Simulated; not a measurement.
# The crystal structure of NaSbF₄

NaSbF₄ (space group P2₁/c, No. 14), a = 8.045 Å, b = 5.497 Å, c = 8.485 Å and β = 95.0°. Cell and atoms were relaxed with r²SCAN.

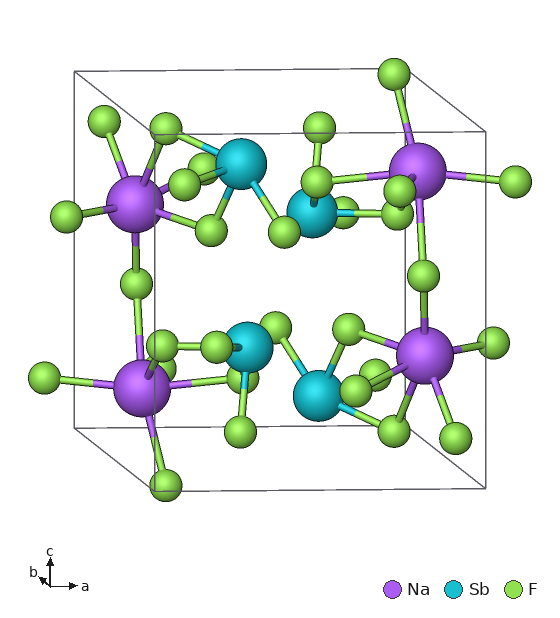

The frame is the conventional cell. Atoms beyond the cell are drawn where they complete the neighbours of those inside.

Around each Na lie six F, five at 2.25–2.35 Å and one at 2.47 Å. Each Sb has four F neighbours, two at 1.97 Å and two at 2.07–2.10 Å. The bonds drawn link the atoms into layers; none run from one layer to the next.

The conventional cell holds 4 formula units in 373.8 Å³, which makes a density of 3.92 g/cm³. The run says nothing on whether this crystal structure is the stable one.

Cost of the run (cell relaxation, r2SCAN, NaSbF4, 24 atoms, k-mesh 4×5×3, cutoff 500 eV): 12 min of wall time on 4 threads of Arm Neoverse N1, shared host.
